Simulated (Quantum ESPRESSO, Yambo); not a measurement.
# Excitons of TePb (Fm-3m): kernels and approximations, part 2 of 3

Aim: the absorption spectrum of TePb (Fm-3m) with electron-hole interaction, and what each part of the kernel does.

Quantum ESPRESSO 7.5 and Yambo 5.3.0; PBE and many-body steps on it, plane waves. Known limits of the many-body steps: not at the basis limit; exchange with frozen shells missing; mesh may overstate the screening; no spin-orbit coupling; coarse k mesh; bindings not settled in the k mesh.

So far. Step 4 (Screening and self-energy, 4×4×4 mesh, 168 bands …): The gap on the mesh goes from 0.74 eV to 1.10 eV, a correction of +0.36 eV. Step 5 (Excitons): The lowest state lies at 1.063 eV, 0.035 eV under the direct gap.

## (6) Levels from G0W0

This step: Bethe-Salpeter equation on PBE with G0W0 levels, plane waves, norm-conserving pseudopotentials.

Input file bse4.in:

```
optics
bss
bse
em1s
dipoles
rim_cut
RandQpts= 1000000
RandGvec= 1 RL
Chimod= "HARTREE"
BSKmod= "SEX"
BSEmod= "resonant"
BSSmod= "d"
BSENGexx= 30 Ry
BSENGBlk= 6 Ry
% BSEQptR
 1 | 1 |
%
% BSEBands
 13 | 21 |
%
% BEnRange
 0 | 5 | eV
%
% BDmRange
 0.1 | 0.1 | eV
%
BEnSteps= 101
% BLongDir
 1 | 0 | 0 |
%
% BndsRnXs
 1 | 86 |
%
NGsBlkXs= 6 Ry
% LongDrXs
 1 | 1 | 1 |
%
KfnQPdb= "E < ./gw1/ndb.QP"
WRbsWF
```

Started as:

```console
$ OMP_NUM_THREADS=1 mpirun -n 4 yambo -F bse4.in -J bse4,bse3_W -C bse4 > bse4.log
```

What it wrote:

```text
 Yambo, version 5.3.0

 [02] CORE Variables Setup
 =========================

  [... cell, symmetries and grids as in the set-up ...]

  [02.05] Energies & Occupations
  ==============================

  [X] === General ===
  [X] Electronic Temperature                        :  0.000000  0.000000 [eV K]
  [X] Bosonic    Temperature                        :  0.000000  0.000000 [eV K]
  [X] Finite Temperature mode                       : no
  [X] El. density                                   :  0.44471E+24 [cm-3]
  [X] Fermi Level                                   :  9.034842 [eV]

  [X] === Gaps and Widths ===
  [X] Conduction Band Min                           :  0.735770 [eV]
  [X] Valence Band Max                              :  0.000000 [eV]
  [X] Filled Bands                                  :  15
  [X] Empty Bands                                   :   16  168
  [X] Direct Gap                                    :  0.735770 [eV]
  [X] Direct Gap localized at k                     :  3
  [X] Indirect Gap                                  :  0.735770 [eV]
  [X] Indirect Gap between kpts                     :  3  3
  [X] Last valence band width                       :  2.796853 [eV]
  [X] 1st conduction band width                     :  3.364626 [eV]

 [03] Transferred momenta grid and indexing
 ==========================================

 IBZ Q-points                                      :   8
 BZ  Q-points                                      :   64

 K/Q-points units:
 rlu = crystal or reduced units; cc = cartesian coordinates; iku = interal k-units

 Q [1]          [rlu]:  0.000000  0.000000  0.000000
 Q [2]          [rlu]:  0.12654E-17  0.12654E-17  0.25000
 Q [3]          [rlu]: -0.25308E-17 -0.25308E-17 -0.50000
[...]
[K+QP] === Gaps and Widths ===
  [K+QP] Conduction Band Min                        :  1.098008 [eV]
  [K+QP] Valence Band Max                           :  0.000000 [eV]
  [K+QP] Filled Bands                               :  15
  [K+QP] Empty Bands                                :   16  168
  [K+QP] Direct Gap                                 :  1.098008 [eV]
  [K+QP] Direct Gap localized at k                  :  3
  [K+QP] Indirect Gap                               :  1.098008 [eV]
  [K+QP] Indirect Gap between kpts                  :  3  3
  [K+QP] Last valence band width                    :  2.982287 [eV]
  [K+QP] 1st conduction band width                  :  3.295439 [eV]

  [coarse-grid] Minimum Bare Gap        [ev]:  0.735770
  [coarse-grid] Minimum Gap Correction  [ev]:  0.362238

  Eqp @ K [1]
  -36.38281 -36.38281 -36.37809 -36.37809 -36.37809 -16.89660 -16.89660 -16.88967
  -16.88967 -16.88967 -12.20475  -5.78890  -1.52171  -1.52175  -1.52170   4.39345
   4.393417  4.393306  6.739854  6.739653  6.739660  8.397924  8.511720  8.973636
[...]
Eqp @ K [2]
[...]
Eqp @ K [3]
[...]
Eqp @ K [4]
[...]
Eqp @ K [5]
[...]
[... 2 further k-points ...]
  Eqp @ K [8]
[...]
5.72056   5.72044   7.39308   7.39287  12.20491  12.22365  12.83479  13.18048
   13.18048  15.50111  16.77180  17.80850  17.88757  17.88757  18.93144  19.38378

 [06] Dipoles
 ============

  [06.01] Setup: observables and procedures
  =========================================

  [WARNING] [r,Vnl^pseudo] included in position and velocity dipoles.

  [WARNING] In case H contains other non local terms, these are neglected

 [07] Static Dielectric Matrix
 =============================

    [08.01.05.02] Main kernel loop
    ==============================

    [08.01.05.03] Wave-Function Phases
    ==================================

    [BSE] WF phases found       :  48.03241 [o/o]

   [08.01.06] BSE solver(s) @q1
   ============================

   [08.01.07] Diago Solver @q1
   ===========================

 [11] Game Over & Game summary
```

Hardware: 4 MPI ranks of Arm Neoverse V2, shared host.

This step gave:

| Quantity | Value |
| --- | --- |
| transitions in the window | 1152 |
| direct gap of the transition levels | 1.098 eV |
| lowest state | 1.063 eV |
| first strong exciton (over a fiftieth of the strongest listed) | 1.066 eV |
| binding of the lowest state below the direct gap | 0.03454 eV |
| Coulomb term of one mesh cell | 0.06610 eV |

The binding is 0.52 times the screened Coulomb term of one mesh cell (0.07 eV), so it is not shown settled.

The lowest state lies at 1.063 eV, 0.035 eV under the direct gap.

The ε₂ has structure finer than the step of the table below, so its rows give means over 0.5 eV, whole bins alone (the curve runs from 0 to 5 eV). Peaks (eV: height): BSE 1.55: 106, 2.00: 70.2, 2.40: 83.8; no electron-hole interaction 1.65: 93.0, 2.05: 57.0, 2.55: 72.9.

Field along x; broadening 0.1 eV; transition window only. Limits: finite bands, cutoff and mesh; exchange with frozen shells missing; mesh may overstate the screening; no spin-orbit coupling; exciton not shown settled in the k mesh. The ε₂ by photon energy; means over each step:

| photon energy (eV) | BSE | no electron-hole interaction |
| --- | --- | --- |
| 0.5 | 2.21 | 1.77 |
| 1.0 | 13.1 | 10.1 |
| 1.5 | 54.1 | 44.8 |
| 2.0 | 44.5 | 37.7 |
| 2.5 | 54.9 | 58.3 |
| 3.0 | 16.2 | 24.8 |
| 3.5 | 8.21 | 11.6 |
| 4.0 | 5.48 | 7.71 |
| 4.5 | 2.04 | 3.35 |

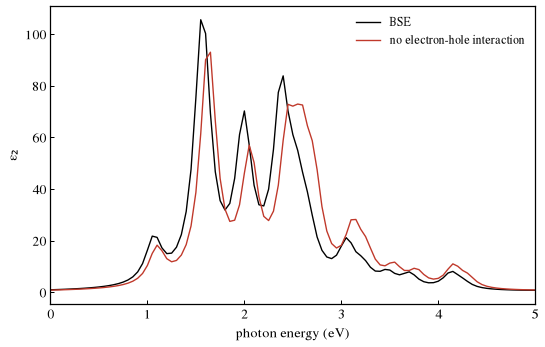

ε₂ against photon energy.

The program warns that the window of bands cuts a degenerate level, which breaks the symmetry of states and spectrum.

## (7) Triplet (no exchange term)

This step: Bethe-Salpeter equation on PBE with a scissors shift, plane waves, norm-conserving pseudopotentials.

bse5.in, as its differences from bse4.in of step 6:

```diff
@@ -12,3 +12,3 @@
 BSSmod= "d"
-BSENGexx= 30 Ry
+BSENGexx= 1 RL
 BSENGBlk= 6 Ry
@@ -37,3 +37,5 @@
 %
-KfnQPdb= "E < ./gw1/ndb.QP"
+% KfnQP_E
+ 0.362 | 1.0 | 1.0 |
+%
 WRbsWF
```

Started as:

```console
$ OMP_NUM_THREADS=1 mpirun -n 4 yambo -F bse5.in -J bse5,bse3_W -C bse5 > bse5.log
```

What it wrote:

```text
 Yambo, version 5.3.0

 [02] CORE Variables Setup
 =========================

  [... cell, symmetries and grids as in the set-up ...]

  [02.05] Energies & Occupations
  ==============================

  [X] === General ===
  [X] Electronic Temperature                        :  0.000000  0.000000 [eV K]
  [X] Bosonic    Temperature                        :  0.000000  0.000000 [eV K]
  [X] Finite Temperature mode                       : no
  [X] El. density                                   :  0.44471E+24 [cm-3]
  [X] Fermi Level                                   :  9.034842 [eV]

  [X] === Gaps and Widths ===
  [X] Conduction Band Min                           :  0.735770 [eV]
  [X] Valence Band Max                              :  0.000000 [eV]
  [X] Filled Bands                                  :  15
  [X] Empty Bands                                   :   16  168
  [X] Direct Gap                                    :  0.735770 [eV]
  [X] Direct Gap localized at k                     :  3
  [X] Indirect Gap                                  :  0.735770 [eV]
  [X] Indirect Gap between kpts                     :  3  3
  [X] Last valence band width                       :  2.796853 [eV]
  [X] 1st conduction band width                     :  3.364626 [eV]

 [03] Transferred momenta grid and indexing
 ==========================================

 IBZ Q-points                                      :   8
 BZ  Q-points                                      :   64

 K/Q-points units:
 rlu = crystal or reduced units; cc = cartesian coordinates; iku = interal k-units

 Q [1]          [rlu]:  0.000000  0.000000  0.000000
 Q [2]          [rlu]:  0.12654E-17  0.12654E-17  0.25000
 Q [3]          [rlu]: -0.25308E-17 -0.25308E-17 -0.50000
[...]
[K+QP] === Gaps and Widths ===
  [K+QP] Conduction Band Min                        :  1.097770 [eV]
  [K+QP] Valence Band Max                           :  0.000000 [eV]
  [K+QP] Filled Bands                               :  15
  [K+QP] Empty Bands                                :   16  168
  [K+QP] Direct Gap                                 :  1.097770 [eV]
  [K+QP] Direct Gap localized at k                  :  3
  [K+QP] Indirect Gap                               :  1.097770 [eV]
  [K+QP] Indirect Gap between kpts                  :  3  3
  [K+QP] Last valence band width                    :  2.796853 [eV]
  [K+QP] 1st conduction band width                  :  3.364626 [eV]

  [coarse-grid] Minimum Bare Gap        [ev]:  0.735770
  [coarse-grid] Minimum Gap Correction  [ev]:  0.362000

  Eqp @ K [1]
  -36.20163 -36.20163 -36.19691 -36.19691 -36.19691 -16.71541 -16.71541 -16.70849
  -16.70849 -16.70849 -12.02356  -5.60772  -1.34053  -1.34053  -1.34053   4.46240
   4.462397  4.462397  6.186607  6.186607  6.186607  7.844872  7.958667  8.420583
[...]
Eqp @ K [2]
[...]
Eqp @ K [3]
[...]
Eqp @ K [4]
[...]
Eqp @ K [5]
[...]
[... 2 further k-points ...]
  Eqp @ K [8]
[...]
5.60399   5.60399   7.23716   7.23716  11.59890  11.61763  12.22878  12.57447
   12.57447  14.89510  16.16579  17.20249  17.28155  17.28155  18.32543  18.77776

 [06] Dipoles
 ============

  [06.01] Setup: observables and procedures
  =========================================

  [WARNING] [r,Vnl^pseudo] included in position and velocity dipoles.

  [WARNING] In case H contains other non local terms, these are neglected

 [07] Static Dielectric Matrix
 =============================

    [08.01.05.02] Main kernel loop
    ==============================

    [08.01.05.03] Wave-Function Phases
    ==================================

    [BSE] WF phases found       :  48.03241 [o/o]

   [08.01.06] BSE solver(s) @q1
   ============================

   [08.01.07] Diago Solver @q1
   ===========================

 [11] Game Over & Game summary
```

The lowest triplet lies at 1.036 eV; without spin-orbit coupling triplets are dark, so no spectrum is read.

The program warns that the window of bands cuts a degenerate level, which breaks the symmetry of states and spectrum.

## (8) Beyond Tamm-Dancoff

bse6.in, as its differences from bse5.in of step 7:

```diff
@@ -10,5 +10,5 @@
 BSKmod= "SEX"
-BSEmod= "resonant"
+BSEmod= "coupling"
 BSSmod= "d"
-BSENGexx= 1 RL
+BSENGexx= 30 Ry
 BSENGBlk= 6 Ry
```

Started as:

```console
$ OMP_NUM_THREADS=1 mpirun -n 4 yambo -F bse6.in -J bse6,bse3_W -C bse6 > bse6.log
```

What it wrote:

```text
 Yambo, version 5.3.0

 [02] CORE Variables Setup
 =========================

  [... cell, symmetries and grids as in the set-up ...]

  [02.05] Energies & Occupations
  ==============================

  [X] === General ===
  [X] Electronic Temperature                        :  0.000000  0.000000 [eV K]
  [X] Bosonic    Temperature                        :  0.000000  0.000000 [eV K]
  [X] Finite Temperature mode                       : no
  [X] El. density                                   :  0.44471E+24 [cm-3]
[...]
=========================================

  [WARNING] [r,Vnl^pseudo] included in position and velocity dipoles.

  [WARNING] In case H contains other non local terms, these are neglected

 [07] Static Dielectric Matrix
 =============================

    [08.01.05.02] Main kernel loop
    ==============================

    [08.01.05.03] Wave-Function Phases
    ==================================

    [BSE] WF phases found       :  48.03241 [o/o]

   [08.01.06] BSE solver(s) @q1
   ============================

   [08.01.07] Diago Solver @q1
   ===========================

   [WARNING] Parallel non-herm diag not yet implemented. Switching to LK

 [11] Game Over & Game summary
```

This step gave:

| Item | Value |
| --- | --- |
| transitions in the window | 1152 |
| direct gap of the transition levels | 1.098 eV |
| lowest state | 1.061 eV |
| first strong exciton (over a fiftieth of the strongest listed) | 1.063 eV |
| binding of the lowest state below the direct gap | 0.03630 eV |
| Coulomb term of one mesh cell | 0.06610 eV |

The binding is 0.55 times the screened Coulomb term of one mesh cell (0.07 eV), so it is not shown settled.

The lowest state lies at 1.061 eV, 0.036 eV under the direct gap.

The program warns that the window of bands cuts a degenerate level, which breaks the symmetry of states and spectrum.

## (9) Finite momentum (q 2)

Input file bse7.in:

```
optics
bss
bse
em1s
dipoles
rim_cut
RandQpts= 1000000
RandGvec= 1 RL
Chimod= "HARTREE"
BSKmod= "SEX"
BSEmod= "resonant"
BSSmod= "d"
BSENGexx= 30 Ry
BSENGBlk= 6 Ry
% BSEQptR
 2 | 2 |
%
% BSEBands
 13 | 21 |
%
% BEnRange
 0 | 4 | eV
%
% BDmRange
 0.1 | 0.1 | eV
%
BEnSteps= 81
% BLongDir
 1 | 0 | 0 |
%
% BndsRnXs
 1 | 86 |
%
NGsBlkXs= 6 Ry
% LongDrXs
 1 | 1 | 1 |
%
% KfnQP_E
 0.362 | 1.0 | 1.0 |
%
WRbsWF
```

Started as:

```console
$ OMP_NUM_THREADS=1 mpirun -n 4 yambo -F bse7.in -J bse7,bse3_W -C bse7 > bse7.log
```

What it wrote:

```text
 Yambo, version 5.3.0

 [02] CORE Variables Setup
 =========================

  [... cell, symmetries and grids as in the set-up ...]

  [02.05] Energies & Occupations
  ==============================

  [X] === General ===
  [X] Electronic Temperature                        :  0.000000  0.000000 [eV K]
  [X] Bosonic    Temperature                        :  0.000000  0.000000 [eV K]
  [X] Finite Temperature mode                       : no
  [X] El. density                                   :  0.44471E+24 [cm-3]
[...]
[06] Dipoles
 ============

  [06.01] Setup: observables and procedures
  =========================================

  [WARNING] [r,Vnl^pseudo] included in position and velocity dipoles.

  [WARNING] In case H contains other non local terms, these are neglected

 [07] Static Dielectric Matrix
 =============================

    [08.01.05.02] Main kernel loop
    ==============================

    [08.01.05.03] Wave-Function Phases
    ==================================

    [BSE] WF phases found       :  48.03241 [o/o]

   [08.01.06] BSE solver(s) @q2
   ============================

   [08.01.07] Diago Solver @q2
   ===========================

 [11] Game Over & Game summary
```

This step gave:

- transitions in the window: 1152
- lowest state: 1.717 eV
- first strong exciton (over a fiftieth of the strongest listed): 1.717 eV

The lowest state lies at 1.717 eV.

The ε₂ has structure finer than the step of the table below, so its rows give means over 0.25 eV, whole bins alone (the curve runs from 0 to 4 eV). Peaks (eV: height): BSE 3.800: 38.7; no electron-hole interaction 3.900: 33.9.

Longitudinal response along q; broadening 0.1 eV; transition window only; momentum transfer q number 2. Limits: finite bands, cutoff and mesh; exchange with frozen shells missing; mesh may overstate the screening; no spin-orbit coupling; exciton not shown settled in the k mesh. ε₂ against photon energy; means over each step:

| photon energy (eV) | BSE | no electron-hole interaction |
| --- | --- | --- |
| 0.25 | 0.146 | 0.120 |
| 0.50 | 0.173 | 0.141 |
| 0.75 | 0.211 | 0.168 |
| 1.00 | 0.267 | 0.206 |
| 1.25 | 0.366 | 0.268 |
| 1.50 | 0.699 | 0.432 |
| 1.75 | 1.47 | 0.957 |
| 2.00 | 1.05 | 0.732 |
| 2.25 | 1.97 | 1.14 |
| 2.50 | 6.69 | 3.43 |
| 2.75 | 10.6 | 7.04 |
| 3.00 | 13.9 | 7.92 |
| 3.25 | 17.1 | 11.3 |
| 3.50 | 20.7 | 13.2 |
| 3.75 | 31.7 | 19.9 |

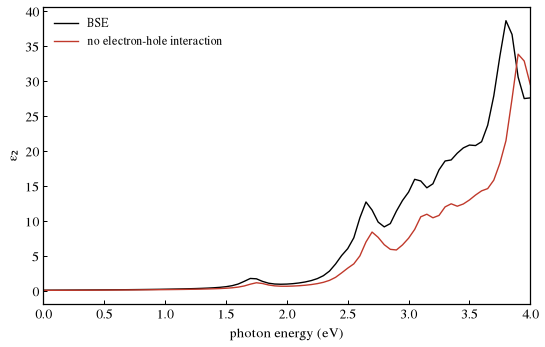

ε₂ against photon energy.

The program warns that the window of bands cuts a degenerate level, which breaks the symmetry of states and spectrum.

## (10) Finite momentum (q 3)

bse8.in, as its differences from bse7.in of step 9:

```diff
@@ -15,3 +15,3 @@
 % BSEQptR
- 2 | 2 |
+ 3 | 3 |
 %
```

Started as:

```console
$ OMP_NUM_THREADS=1 mpirun -n 4 yambo -F bse8.in -J bse8,bse3_W -C bse8 > bse8.log
```

What it wrote:

```text
 Yambo, version 5.3.0

 [02] CORE Variables Setup
 =========================

  [... cell, symmetries and grids as in the set-up ...]

  [02.05] Energies & Occupations
  ==============================

  [X] === General ===
  [X] Electronic Temperature                        :  0.000000  0.000000 [eV K]
  [X] Bosonic    Temperature                        :  0.000000  0.000000 [eV K]
  [X] Finite Temperature mode                       : no
  [X] El. density                                   :  0.44471E+24 [cm-3]
[...]
[06] Dipoles
 ============

  [06.01] Setup: observables and procedures
  =========================================

  [WARNING] [r,Vnl^pseudo] included in position and velocity dipoles.

  [WARNING] In case H contains other non local terms, these are neglected

 [07] Static Dielectric Matrix
 =============================

    [08.01.05.02] Main kernel loop
    ==============================

    [08.01.05.03] Wave-Function Phases
    ==================================

    [BSE] WF phases found       :  48.03241 [o/o]

   [08.01.06] BSE solver(s) @q3
   ============================

   [08.01.07] Diago Solver @q3
   ===========================

 [11] Game Over & Game summary
```

This step gave:

| Item | Value |
| --- | --- |
| transitions in the window | 1152 |
| lowest state | 2.349 eV |
| first strong exciton (over a fiftieth of the strongest listed) | 2.350 eV |

The lowest state lies at 2.349 eV.

The ε₂ has structure finer than the step of the table below, so its rows give means over 0.25 eV, whole bins alone (the curve runs from 0 to 4 eV). Peaks (eV: height): BSE 3.100: 0.925; no electron-hole interaction 3.150: 0.771.

Longitudinal response along q; broadening 0.1 eV; transition window only; momentum transfer q number 3. Limits: finite bands, cutoff and mesh; exchange with frozen shells missing; mesh may overstate the screening; no spin-orbit coupling; exciton not shown settled in the k mesh. The ε₂ by photon energy; means over each step:

| photon energy (eV) | BSE | no electron-hole interaction |
| --- | --- | --- |
| 0.25 | 0.0273 | 0.0252 |
| 0.50 | 0.0305 | 0.0280 |
| 0.75 | 0.0344 | 0.0313 |
| 1.00 | 0.0393 | 0.0354 |
| 1.25 | 0.0456 | 0.0406 |
| 1.50 | 0.0542 | 0.0474 |
| 1.75 | 0.0673 | 0.0570 |
| 2.00 | 0.0926 | 0.0731 |
| 2.25 | 0.193 | 0.122 |
| 2.50 | 0.414 | 0.241 |
| 2.75 | 0.376 | 0.276 |
| 3.00 | 0.764 | 0.623 |
| 3.25 | 0.695 | 0.552 |
| 3.50 | 0.924 | 0.525 |
| 3.75 | 1.34 | 0.920 |

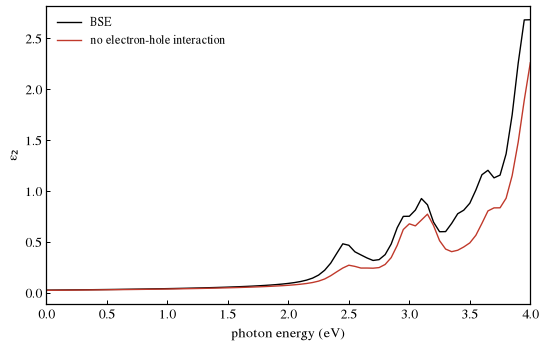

ε₂ against photon energy.

The program warns that the window of bands cuts a degenerate level, which breaks the symmetry of states and spectrum.

(Part 2 of 3 ends here.)

[Paths, hosts, dates, memory and timing lines, banners, echoed tables and standing remarks are left out of the program output.]

[Logs are printed without paths, hosts, clocks, repeated set-up lines and the standing remarks that a program may print on its own settings, such as how far it seeks lower states.]

[Runs of the session that timed out or met a known fault of the program may be left out.]

[Hosts, paths, dates, database ids (printed as entryN), source tags and the programs' standing remarks are cut or masked in the printed files.]
